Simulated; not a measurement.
# MgSiH2 (singlet): the correlation ladder at distance Si1–H3 = 2.863 Å, 6-31G, part 3 of 3

Gaussian basis; 6-31G, core rule «outside noble gas», up to 10 orbitals frozen.

## 12. CASSCF and MRCISD+Q, 8 electrons in 10 orbitals

Input file in.yaml:

```yaml
crystal:
  periodic: [false, false, false]
  atoms:
    - {symbol: Si, position_ang: [0.000000, -0.100413, 1.273757]}
    - {symbol: Mg, position_ang: [0.000000, 0.001364, -1.395195]}
    - {symbol: H, position_ang: [0.000000, 2.762573, 1.264614]}
    - {symbol: H, position_ang: [0.000000, 0.002446, -3.113810]}
basis:
  gaussian: {orbitals: 6-31G}
correlation: {method: fic_mrcisd_q, electrons: outside_noble_gas, active_space: {window: {electrons: 8, orbitals: 10}, shells: [{species: H, l: s, shell: 1}, {species: Mg, l: s, shell: 3}, {species: Mg, l: p, shell: 3}, {species: Si, l: s, shell: 3}, {species: Si, l: p, shell: 3}]}}
```

On the command line:

```bash
> dft run in.yaml --threads 1 --pin off --events-out ev --progress --plain --max-ram 2393MiB
```

What it wrote, cut to the lines that bear on the results:

```text
Functional definition: HF
  name "HF"
  cite "Fock, Z. Phys. 61, 126 (1930) doi:10.1007/BF01340294"
  parent pbe
[...]
608 factors; integrals over basis functions are off by at most 1.3e-7 eV
[...]
mean field -13318.51897254 eV, -489.4465446245 hartree, gradient 3.3e-6 eV, S^2 0.000000; 2 other end points of the search recorded, 0 dependent functions left out; unrestricted orbitals would lower it
[...]
contracted CI cycle   6: correlation -0.46305430 eV, -0.0170169317 hartree, residual 6.69e-3 eV
contracted CI cycle   7: correlation -0.46305539 eV, -0.0170169719 hartree, residual 2.07e-3 eV
contracted CI cycle   8: correlation -0.46305549 eV, -0.0170169755 hartree, residual 6.41e-4 eV
state -13321.42291911 eV, -489.5532626925 hartree; corrected -13321.89396250 eV, -489.5705732179 hartree
Total energy: -13321.89396250 eV, -489.5705732179 hartree
Checks for a lower state left out: starts, orbital_swaps
```

It took 8 s on 1 thread of Arm Neoverse V1, shared host; peak memory 0.51 GiB.

From the report: 22,148 determinants; active occupations 1.97, 1.96, 1.94, 1.67, 0.33, 0.05, 0.05, 0.02, 0.01, 0.01.

## 13. CASSCF and NEVPT2, 8 electrons in 10 orbitals

Input file in.yaml:

```yaml
crystal:
  periodic: [false, false, false]
  atoms:
    - {symbol: Si, position_ang: [0.000000, -0.100413, 1.273757]}
    - {symbol: Mg, position_ang: [0.000000, 0.001364, -1.395195]}
    - {symbol: H, position_ang: [0.000000, 2.762573, 1.264614]}
    - {symbol: H, position_ang: [0.000000, 0.002446, -3.113810]}
basis:
  gaussian: {orbitals: 6-31G}
correlation: {method: sc_nevpt2, electrons: outside_noble_gas, active_space: {window: {electrons: 8, orbitals: 10}, shells: [{species: H, l: s, shell: 1}, {species: Mg, l: s, shell: 3}, {species: Mg, l: p, shell: 3}, {species: Si, l: s, shell: 3}, {species: Si, l: p, shell: 3}]}}
```

Same command.

What it wrote, cut to the lines that bear on the results:

```text
Functional definition: HF
  name "HF"
  cite "Fock, Z. Phys. 61, 126 (1930) doi:10.1007/BF01340294"
  parent pbe
[...]
608 factors; integrals over basis functions are off by at most 1.3e-7 eV
[...]
mean field -13318.51897254 eV, -489.4465446245 hartree, gradient 3.3e-6 eV, S^2 0.000000; 2 other end points of the search recorded, 0 dependent functions left out; unrestricted orbitals would lower it
reference -13318.51897254 eV, -489.4465446245 hartree; 14, 14 occupied and 16, 16 virtual orbitals, 608 factors
state -13321.42291911 eV, -489.5532626925 hartree
state -13321.42291911 eV, -489.5532626925 hartree; corrected -13321.75018785 eV, -489.5652895969 hartree
Total energy: -13321.75018785 eV, -489.5652895969 hartree
Checks for a lower state left out: starts, orbital_swaps
```

Wall time 6 s (1 thread of Arm Neoverse V1, shared host).

From the report: 22,148 determinants; active occupations 1.97, 1.96, 1.94, 1.67, 0.33, 0.05, 0.05, 0.02, 0.01, 0.01.

## 14. Full CI

Input file in.yaml:

```yaml
crystal:
  periodic: [false, false, false]
  atoms:
    - {symbol: Si, position_ang: [0.000000, -0.100413, 1.273757]}
    - {symbol: Mg, position_ang: [0.000000, 0.001364, -1.395195]}
    - {symbol: H, position_ang: [0.000000, 2.762573, 1.264614]}
    - {symbol: H, position_ang: [0.000000, 0.002446, -3.113810]}
basis:
  gaussian: {orbitals: 6-31G}
correlation: {method: fci, electrons: outside_noble_gas}
```

Same command.

What it wrote, cut to the lines that bear on the results:

```text
Functional definition: HF
  name "HF"
  cite "Fock, Z. Phys. 61, 126 (1930) doi:10.1007/BF01340294"
  parent pbe
[...]
608 factors; integrals over basis functions are off by at most 1.3e-7 eV
[...]
mean field -13318.51897254 eV, -489.4465446245 hartree, gradient 3.3e-6 eV, S^2 0.000000; 2 other end points of the search recorded, 0 dependent functions left out; unrestricted orbitals would lower it
[...]
unrestricted determinant -13319.77384467 eV, -489.4926603248 hartree, S^2 1.4436
10 core orbitals not correlated: weight in the atoms' cores, before any rotation towards them, 1.000 or more for the frozen orbitals, at most 0.000 for the correlated occupied ones
reference -13318.51897254 eV, -489.4465446245 hartree; 4, 4 occupied and 16, 16 virtual orbitals, 608 factors
state -13321.90227384 eV, -489.5708786541 hartree
Total energy: -13321.90227384 eV, -489.5708786541 hartree
```

Wall time 97 s (1 thread of Arm Neoverse V1, shared host); peak memory 1.1 GiB.

From the report: 11,765,097 determinants, symmetry A'.

## 15. How many determinants matter

Natural occupations of the FCI state about the gap (report; correlated orbitals 1 to 10): 1.959, 1.951, 1.914, 1.670, 0.326, 0.057, 0.055, 0.019, 0.014, 0.010. The count of effectively unpaired electrons, Σ n²(2 − n)², is 0.67; a single determinant of this spin has 0.

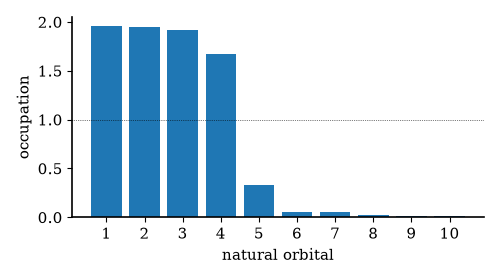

Natural occupations of the FCI state.

## 16. All levels against the top one

The yardstick is full CI for this spin, exact in this basis with these frozen cores. Rows without a time are mean-field rows or come out of runs for another level: lower rungs of the coupled-cluster runs, CASSCF and MRCISD of the multireference runs, or the Hartree-Fock search.

Differences are taken before rounding.

| method | energy from the lowest RHF (meV) | from FCI (meV) | time |
| --- | --- | --- | --- |
| RHF | 0.0 | +3383.4 |  |
| UHF | -1254.8 | +2128.6 |  |
| RMP2 | -2010.5 | +1372.9 |  |
| UMP2 | -2361.1 | +1022.3 |  |
| CISD | -2904.7 | +478.8 | 0.51 s |
| RCCSD | -3243.5 | +139.9 |  |
| UCCSD | -3257.4 | +126.0 |  |
| RCCSD(T) | -3354.0 | +29.4 | 1.4 s |
| UCCSD(T) | -3343.1 | +40.3 | 8 s |
| BCCD(T) | -3345.9 | +37.5 | 1.6 s |
| RCCSDT | -3371.0 | +12.4 |  |
| UCCSDT | -3370.4 | +13.0 |  |
| RCCSDT(Q) | -3381.0 | +2.4 | 2.3 s |
| UCCSDT(Q) | -3380.8 | +2.6 | 20 s |
| RCCSDTQ | -3382.7 | +0.7 | 12 s |
| CASSCF pair | -1515.2 | +1868.2 |  |
| NEVPT2 pair | -2752.2 | +631.2 | 0.54 s |
| CASSCF valence | -2904.1 | +479.4 |  |
| NEVPT2 valence | -3231.3 | +152.1 | 6 s |
| MRCISD valence | -3367.1 | +16.3 |  |
| MRCISD+Q valence | -3375.1 | +8.3 | 8 s |
| FCI | -3383.4 | 0 | 97 s |

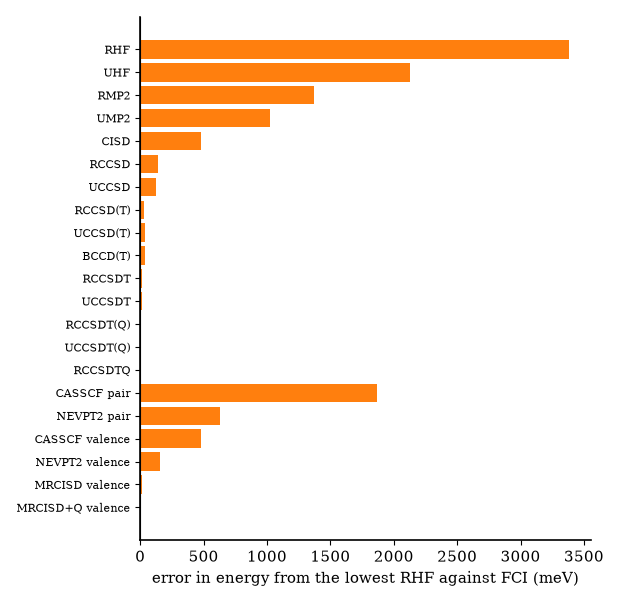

How far each level lands from FCI.

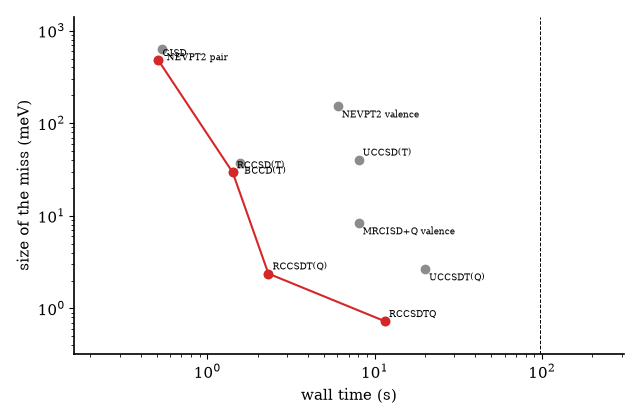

Accuracy for the time spent; red marks the levels that beat every quicker one drawn (of those quicker than the yardstick), and the dashed line is the time of FCI. Times are from a shared host.

Not comparable, so not listed: CASSCF and MRCISD+Q, 2 electrons in 2 orbitals (they don't share determinant, frozen orbitals or solution with the rows shown, or repeat one).

## 17. Summary of results

What follows sums up all 3 parts.

| quantity | value |
| --- | --- |
| FCI from the RHF energy | -3.3834 eV |
| RMP2 from FCI | +1372.9 meV |
| UMP2 from FCI | +1022.3 meV |
| RCCSD from FCI | +139.9 meV |
| RCCSD(T) from FCI | +29.4 meV |
| UCCSD(T) from FCI | +40.3 meV |
| RCCSDT(Q) from FCI | +2.4 meV |
| UCCSDT(Q) from FCI | +2.6 meV |
| NEVPT2 pair from FCI | +631.2 meV |
| NEVPT2 valence from FCI | +152.1 meV |
| MRCISD+Q valence from FCI | +8.3 meV |
| levels within 1 kcal/mol (43 meV) | RCCSD(T), UCCSD(T), BCCD(T), RCCSDT, UCCSDT, RCCSDT(Q), UCCSDT(Q), RCCSDTQ, MRCISD valence, MRCISD+Q valence |
| T1 diagnostic | 0.051 |
| effectively unpaired electrons | 0.67 |

RCCSD(T) misses by +29.4 meV, 0.9 % of the correlation energy. The occupations show static correlation (0.67 effectively unpaired electrons where one determinant has 0). Of the multireference levels listed MRCISD+Q valence comes nearest in total energy (+8.3 meV), which doesn't show that its space is the better one. These misses are within one basis, not against nature.

RCCSDTQ reaches 0.7 meV from the reference in 12 s, where FCI took 97 s; the quickest level in the cost chart, CISD, takes 0.51 s and misses by 478.8 meV.
